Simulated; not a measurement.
**BClH2O2: one molecule under many settings**

How do the results and run time of BClH2O2 respond when the settings are drawn wide?

Computed with an electronic-structure code, Gaussian basis. Level: the settings change from run to run.

## 1. The relaxed structure

The geometry comes from an earlier relaxation with PBE0-D4 in a triple-zeta def2 set; it is a stationary point.

SMILES `OB(O)Cl`, 6 atoms, charge 0, spin multiplicity 1.

Atoms are counted from 1 here; the program's logs count them from 0.

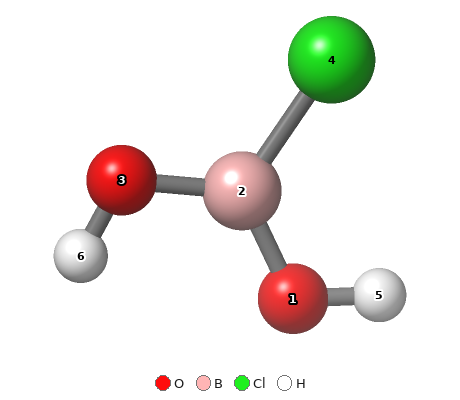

The geometry (oxygen red, boron pink, chlorine green, hydrogen white); atoms are numbered from 1 in the order of the file.

## 2. PBE-QIDH/aug-cc-pVTZ

This run has atoms shaken by 0.08 Å, density fitting with cc-pVTZ-jkfit, high accuracy.

File in.yaml:

```yaml
crystal:
  periodic: [false, false, false]
  atoms:
    - {symbol: O, position_ang: [0.239752, 0.945613, -0.506531]}
    - {symbol: B, position_ang: [-0.157048, -0.224052, -0.039256]}
    - {symbol: O, position_ang: [0.577017, -0.817609, 0.935221]}
    - {symbol: Cl, position_ang: [-1.446307, -1.121062, -0.716292]}
    - {symbol: H, position_ang: [-0.396970, 1.273360, -1.311599]}
    - {symbol: H, position_ang: [1.318942, -0.369206, 1.352482]}
basis:
  gaussian: {orbitals: aug-cc-pVTZ, fitting: {mean_field: cc-pVTZ-jkfit}}
hamiltonian: {xc: {name: PBE-QIDH}}
accuracy: high
```

The run is started by

```bash
dft run in.yaml --threads 2 --pin off --events-out ev --progress --plain --max-ram 32768MiB --backend cpu
```

What it wrote:

```text
Functional definition: PBE-QIDH
  name "PBE-QIDH"
  cite "Brémond, Sancho-García, Pérez-Jiménez & Adamo, J. Chem. Phys. 141, 031101 (2014) doi:10.1063/1.4890314"
  cite "Perdew, Burke & Ernzerhof, Phys. Rev. Lett. 77, 3865 (1996) doi:10.1103/PhysRevLett.77.3865"
  parameter a = 3^(-1/3)
  parameter c = 1/3
  exchange = (1 - a)*pbe_x + a*exact_x
  correlation = (1 - c)*pbe_c + c*(mp2_os + mp2_ss)
418 factors; integrals over basis functions are off by at most 6.7e-1 eV
mean field evaluation 1: about -17307.2212 eV, gradient 5.3e1 eV
mean field evaluation 2: about -17307.2212 eV, gradient 5.3e1 eV
mean field evaluation 4: about -17311.8752 eV, gradient 2.4e0 eV
mean field evaluation 8: about -17311.8918 eV, gradient 8.3e-2 eV
mean field evaluation 16: about -17311.8918 eV, gradient 6.4e-6 eV
mean field -17311.89178200 eV, -636.2002885667 hartree, gradient 6.7e-8 eV, S^2 0.000000; 0 other end points of the search recorded, 0 dependent functions left out
8 core orbitals not correlated: weight in the atoms' cores, before any rotation towards them, 1.000 or more for the frozen orbitals, at most 0.000 for the correlated occupied ones
reference -17311.89178350 eV, -636.2002886219 hartree; 12, 12 occupied and 214, 214 virtual orbitals, 418 factors
second order -23.87460193 eV of doubles, -0.00000000 eV of singles
Total energy: -17319.84998414 eV, -636.4927471013 hartree
```

Wall time 8.5 s (2 threads, shared host).

## 3. wB97/def2-mTZVP

This run has relativity set to none.

File in.yaml:

```yaml
crystal:
  periodic: [false, false, false]
  atoms:
    - {symbol: O, position_ang: [0.157763, 1.025353, -0.442076]}
    - {symbol: B, position_ang: [-0.128038, -0.227550, -0.007300]}
    - {symbol: O, position_ang: [0.609247, -0.813859, 0.958057]}
    - {symbol: Cl, position_ang: [-1.481443, -1.141367, -0.691707]}
    - {symbol: H, position_ang: [-0.434413, 1.336483, -1.130037]}
    - {symbol: H, position_ang: [1.318984, -0.242961, 1.266962]}
basis:
  gaussian: {orbitals: def2-mTZVP}
hamiltonian: {xc: {name: wB97}, pseudopotentials: {relativity: none}}
output: {forces: true}
```

Same command.

What it wrote:

```text
Functional definition: wB97
  name "wB97"
  cite "Chai & Head-Gordon, J. Chem. Phys. 128, 084106 (2008) doi:10.1063/1.2834918"
  cite "Becke, J. Chem. Phys. 107, 8554 (1997) doi:10.1063/1.475007"
  parameter omega = 0.4/bohr
  parameter cx1 = 1.13116
  parameter cx2 = -2.74915
  parameter cx3 = 12.0900
  parameter cx4 = -5.71642
  parameter css1 = -2.55352
  parameter css2 = 11.8926
  parameter css3 = -26.9452
  parameter css4 = 17.0927
  parameter cos1 = 3.99051
  parameter cos2 = -17.0066
  parameter cos3 = 1.07292
  parameter cos4 = 8.88211
  # The coefficients of nought are those of the uniform gas.
  exchange = spin_sum(e_x_unif_sr(omega)*poly(b97_u_x, 1, cx1, cx2, cx3, cx4)) + exact_x_lr(omega)
  correlation = spin_sum(e_c_pw_same_spin*poly(b97_u_same, 1, css1, css2, css3, css4))
      + integral(e_c_pw_opposite_spin*poly(b97_u_opposite, 1, cos1, cos2, cos3, cos4))
795 factors; their error is unknown
316 factors; integrals over basis functions are off by at most 1.6e-5 eV
mean field evaluation 1: about -17325.2190 eV, gradient 6.0e1 eV
mean field evaluation 2: about -17325.6168 eV, gradient 6.0e1 eV
mean field evaluation 4: about -17330.8703 eV, gradient 9.8e-1 eV
mean field evaluation 8: about -17330.8583 eV, gradient 1.3e-1 eV
mean field evaluation 16: about -17330.8583 eV, gradient 1.7e-5 eV
mean field -17330.85832052 eV, -636.8972960013 hartree, gradient 1.7e-5 eV, S^2 0.000000; 0 other end points of the search recorded, 0 dependent functions left out
the calculation of the forces begins
reference -17330.85831196 eV, -636.8972956870 hartree; 20, 20 occupied and 75, 75 virtual orbitals, 795 factors
Total energy: -17330.85831196 eV, -636.8972956870 hartree
Atom 0 at     0.157763     1.025353    -0.442076 Å, force     0.169563     0.274786    -0.001766 eV/Å
Atom 1 at    -0.128038    -0.227550    -0.007300 Å, force    -0.167301    -0.147415    -0.065830 eV/Å
Atom 2 at     0.609247    -0.813859     0.958057 Å, force     0.092363    -0.262063     0.224111 eV/Å
Atom 3 at    -1.481443    -1.141367    -0.691707 Å, force    -0.142938    -0.078271    -0.082264 eV/Å
Atom 4 at    -0.434413     1.336483    -1.130037 Å, force    -0.113541     0.108691    -0.158760 eV/Å
Atom 5 at     1.318984    -0.242961     1.266962 Å, force     0.161855     0.104272     0.084509 eV/Å
Dipole moment:     0.170948     0.389005    -0.063017 e Å
```

Wall time 3.3 s (2 threads, shared host).

Largest force 0.357 eV/Å, dipole 2.06 D.

## 4. wB97/def2-TZVP

This run has density fitting with cc-pVTZ-jkfit.

in.yaml, as its differences from that of step 3:

```diff
@@ -10,4 +10,4 @@
 basis:
-  gaussian: {orbitals: def2-mTZVP}
-hamiltonian: {xc: {name: wB97}, pseudopotentials: {relativity: none}}
+  gaussian: {orbitals: def2-TZVP, fitting: {mean_field: cc-pVTZ-jkfit}}
+hamiltonian: {xc: {name: wB97}}
 output: {forces: true}
```

The command is unchanged.

What it wrote:

```text
Functional definition: wB97
  name "wB97"
  cite "Chai & Head-Gordon, J. Chem. Phys. 128, 084106 (2008) doi:10.1063/1.2834918"
  cite "Becke, J. Chem. Phys. 107, 8554 (1997) doi:10.1063/1.475007"
  parameter omega = 0.4/bohr
  parameter cx1 = 1.13116
  parameter cx2 = -2.74915
  parameter cx3 = 12.0900
  parameter cx4 = -5.71642
  parameter css1 = -2.55352
  parameter css2 = 11.8926
  parameter css3 = -26.9452
  parameter css4 = 17.0927
  parameter cos1 = 3.99051
  parameter cos2 = -17.0066
  parameter cos3 = 1.07292
  parameter cos4 = 8.88211
  # The coefficients of nought are those of the uniform gas.
  exchange = spin_sum(e_x_unif_sr(omega)*poly(b97_u_x, 1, cx1, cx2, cx3, cx4)) + exact_x_lr(omega)
  correlation = spin_sum(e_c_pw_same_spin*poly(b97_u_same, 1, css1, css2, css3, css4))
      + integral(e_c_pw_opposite_spin*poly(b97_u_opposite, 1, cos1, cos2, cos3, cos4))
418 factors; integrals over basis functions are off by at most 6.6e-1 eV
418 factors; integrals over basis functions are off by at most 1.8e-5 eV
mean field evaluation 1: about -17325.7179 eV, gradient 6.0e1 eV
mean field evaluation 2: about -17326.1237 eV, gradient 6.0e1 eV
mean field evaluation 4: about -17331.3049 eV, gradient 1.1e0 eV
mean field evaluation 8: about -17331.3089 eV, gradient 3.7e-2 eV
mean field -17331.30887111 eV, -636.9138534302 hartree, gradient 2.4e-5 eV, S^2 0.000000; 0 other end points of the search recorded, 0 dependent functions left out
the calculation of the forces begins
reference -17331.30886257 eV, -636.9138531163 hartree; 20, 20 occupied and 122, 122 virtual orbitals, 418 factors
Total energy: -17331.30886257 eV, -636.9138531163 hartree
Atom 0 at     0.157763     1.025353    -0.442076 Å, force     0.062101     0.308829    -0.114357 eV/Å
Atom 1 at    -0.128038    -0.227550    -0.007300 Å, force    -0.265404    -0.214490    -0.114983 eV/Å
Atom 2 at     0.609247    -0.813859     0.958057 Å, force     0.197513    -0.147539     0.253515 eV/Å
Atom 3 at    -1.481443    -1.141367    -0.691707 Å, force    -0.022962    -0.001314    -0.019378 eV/Å
Atom 4 at    -0.434413     1.336483    -1.130037 Å, force    -0.008709     0.052105    -0.036149 eV/Å
Atom 5 at     1.318984    -0.242961     1.266962 Å, force     0.037462     0.002409     0.031353 eV/Å
Dipole moment:     0.156272     0.379901    -0.070876 e Å
```

Wall time 3.6 s (2 threads, shared host).

Largest force 0.360 eV/Å, dipole 2.00 D.

## 5. RPBE/aug-cc-pVTZ

Options: a point charge of 0.50 e beside it, high accuracy.

in.yaml, as its differences from that of step 4:

```diff
@@ -10,4 +10,4 @@
 basis:
-  gaussian: {orbitals: def2-TZVP, fitting: {mean_field: cc-pVTZ-jkfit}}
-hamiltonian: {xc: {name: wB97}}
-output: {forces: true}
+  gaussian: {orbitals: aug-cc-pVTZ, point_charges: [{charge: 0.50, position_ang: [6.084, 0.348, -0.372]}]}
+hamiltonian: {xc: {name: RPBE}}
+accuracy: high
```

Launched as before.

What it wrote:

```text
Functional definition: RPBE
  name "RPBE"
  cite "Hammer, Hansen & Nørskov, Phys. Rev. B 59, 7413 (1999) doi:10.1103/PhysRevB.59.7413"
  cite "Perdew, Burke & Ernzerhof, Phys. Rev. Lett. 77, 3865 (1996) doi:10.1103/PhysRevLett.77.3865"
  parameter kappa = 0.804
  parameter beta = 0.06672455060314922
  exchange = rpbe_x(kappa = kappa, mu = beta*pi^2/3)
  correlation = pbe_c(beta = beta)
3534 factors; integrals over basis functions are off by at most 3.5e-9 eV
mean field evaluation 1: about -17320.0219 eV, gradient 8.1e1 eV
mean field evaluation 2: about -17275.4277 eV, gradient 1.7e2 eV
mean field evaluation 4: about -17330.6170 eV, gradient 7.1e0 eV
mean field evaluation 8: about -17330.7275 eV, gradient 5.9e-1 eV
mean field evaluation 16: about -17330.7282 eV, gradient 1.3e-4 eV
mean field -17330.72820585 eV, -636.8925143754 hartree, gradient 1.4e-8 eV, S^2 0.000000; 0 other end points of the search recorded, 0 dependent functions left out
reference -17330.72821027 eV, -636.8925145379 hartree; 20, 20 occupied and 214, 214 virtual orbitals, 3534 factors
Total energy: -17330.72821027 eV, -636.8925145379 hartree
```

Run time: 19 s. Hardware: 2 threads, shared host; peak memory 1.3 GiB.

## 6. wB97X-V/6-31++G**

Options: high accuracy.

in.yaml, as its differences from that of step 5:

```diff
@@ -10,4 +10,5 @@
 basis:
-  gaussian: {orbitals: aug-cc-pVTZ, point_charges: [{charge: 0.50, position_ang: [6.084, 0.348, -0.372]}]}
-hamiltonian: {xc: {name: RPBE}}
+  gaussian: {orbitals: "6-31++G**"}
+hamiltonian: {xc: {name: wB97X-V}}
 accuracy: high
+output: {forces: true}
```

Launched as before.

What it wrote:

```text
Functional definition: wB97X-V
  name "wB97X-V"
  cite "Mardirossian & Head-Gordon, Phys. Chem. Chem. Phys. 16, 9904 (2014) doi:10.1039/C3CP54374A"
  cite "Becke, J. Chem. Phys. 107, 8554 (1997) doi:10.1063/1.475007"
  cite "Vydrov & Van Voorhis, J. Chem. Phys. 133, 244103 (2010) doi:10.1063/1.3521275"
  parameter omega = 0.3/bohr
  parameter cx = 0.167
  parameter cx1 = 0.603
  parameter cx2 = 1.194
  parameter css0 = 0.556
  parameter css1 = -0.257
  parameter cos0 = 1.219
  parameter cos1 = -1.850
  parameter b = 6.0
  parameter c = 0.01
  exchange = spin_sum(e_x_unif_sr(omega)*poly(b97_u_x, 1 - cx, cx1, cx2)) + cx*exact_x_sr(omega) + exact_x_lr(omega)
  correlation = spin_sum(e_c_pw_same_spin*poly(b97_u_same, css0, css1))
      + integral(e_c_pw_opposite_spin*poly(b97_u_opposite, cos0, cos1)) + vv10(b, c)
1849 factors; integrals over basis functions are off by at most 3.9e-9 eV
386 factors; integrals over basis functions are off by at most 1.6e-9 eV
mean field evaluation 1: about -17320.2949 eV, gradient 5.8e1 eV
mean field evaluation 2: about -17320.3859 eV, gradient 6.0e1 eV
mean field evaluation 4: about -17326.0932 eV, gradient 8.1e-1 eV
mean field evaluation 8: about -17326.1563 eV, gradient 8.6e-2 eV
mean field evaluation 16: about -17326.1563 eV, gradient 1.3e-5 eV
mean field -17326.15629966 eV, -636.7244999221 hartree, gradient 2.9e-8 eV, S^2 0.000000; 0 other end points of the search recorded, 0 dependent functions left out
the calculation of the forces begins
reference -17326.15629938 eV, -636.7244999117 hartree; 20, 20 occupied and 72, 72 virtual orbitals, 1849 factors
Total energy: -17326.15629938 eV, -636.7244999117 hartree
Atom 0 at     0.157763     1.025353    -0.442076 Å, force     0.135964     0.243173    -0.013873 eV/Å
Atom 1 at    -0.128038    -0.227550    -0.007300 Å, force    -0.110062    -0.134802    -0.022654 eV/Å
Atom 2 at     0.609247    -0.813859     0.958057 Å, force     0.062418    -0.217916     0.173795 eV/Å
Atom 3 at    -1.481443    -1.141367    -0.691707 Å, force    -0.140852    -0.097882    -0.069723 eV/Å
Atom 4 at    -0.434413     1.336483    -1.130037 Å, force    -0.082512     0.119838    -0.137715 eV/Å
Atom 5 at     1.318984    -0.242961     1.266962 Å, force     0.135045     0.087589     0.070170 eV/Å
Dipole moment:     0.169490     0.409381    -0.075422 e Å
```

It took 21 s on 2 threads, shared host; peak memory 0.47 GiB.

Largest force 0.286 eV/Å, dipole 2.16 D.

(Continued in part 2 of 2.)
